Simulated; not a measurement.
# Formation energy of V_P in BP

A P vacancy (V_P) in BP (F4̄3m), in a supercell of 54 atoms. The total energies were computed with PBEsol, at geometries from r²SCAN. Zero on the horizontal axis is the valence edge.

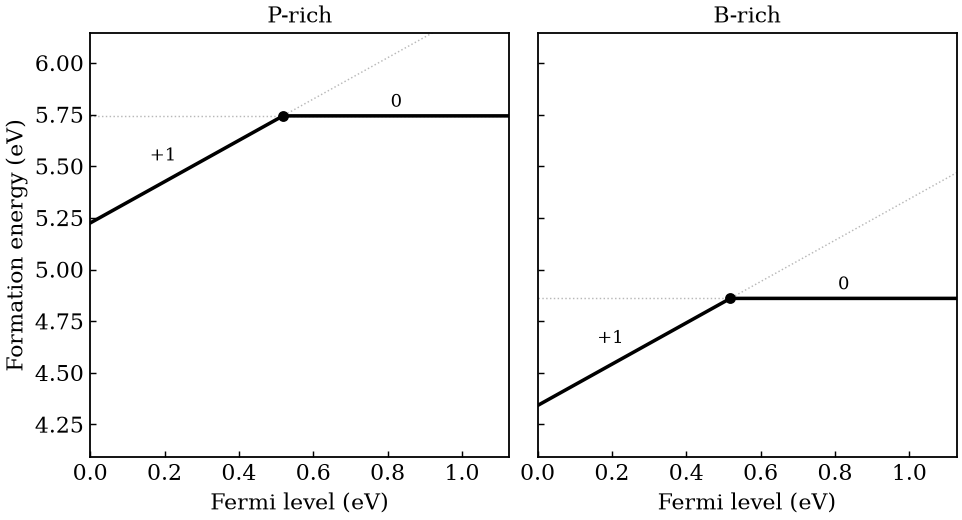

As the Fermi level rises through the gap, the lowest state goes +1 → 0. The transition level is ε(+1/0) = 0.52 eV above the valence edge. Going from P-rich to B-rich conditions lowers all formation energies by 0.88 eV and leaves the transition levels where they are. Dotted lines continue the other charge states. Each limit is set by that element alone; where another compound of these elements is stable, the true range is narrower. Charge states from +3 to −1 were run. In charge states +3, +2 and −1 carriers would sit in a band of the host, so they are left out. Charged states carry corrections for the periodic images and the potential's zero, of up to 0.23 eV. The gap of 1.13 eV is that of PBEsol, which is as a rule too small; with a hybrid functional levels can move by several tenths of an eV too.

Wall times in the study that this comes from, which may hold more runs than are used here, all on 4 threads of Intel Xeon Platinum 8259CL at 2.50GHz (Skylake/Cascade Lake), shared host:

| run | level | formula | atoms | charge | k-mesh | cutoff | wall time |
| --- | --- | --- | --- | --- | --- | --- | --- |
| SCF | PBEsol | B27P26 | 53 | -1 | 2×2×2 | 420 eV | 19 s |
| SCF | PBEsol, spin-polarised | B27P26 | 53 | 0 | 2×2×2 | 420 eV | 44 s |
| SCF | PBEsol | B27P26 | 53 | +1 | 2×2×2 | 420 eV | 16 s |
| SCF | PBEsol, spin-polarised | B27P26 | 53 | +2 | 2×2×2 | 420 eV | 38 s |
| SCF | PBEsol | B27P26 | 53 | +3 | 2×2×2 | 420 eV | 17 s |
| SCF | PBEsol, spin-polarised | B27P26 | 53 | -1 | 2×2×2 | 420 eV | 59 s |
| SCF | PBEsol, spin-polarised | B27P26 | 53 | +3 | 2×2×2 | 420 eV | 49 s |
| SCF and bands | PBEsol | BP | 2 | 0 | 6×6×6 | 420 eV | 1.8 s |
| place-levels (post-processing) | PBEsol | B27P26 | 53 | 0 | – | – | 0.57 s |

Each time is that of one step. Some steps read the files of earlier runs, which need not all be listed here.
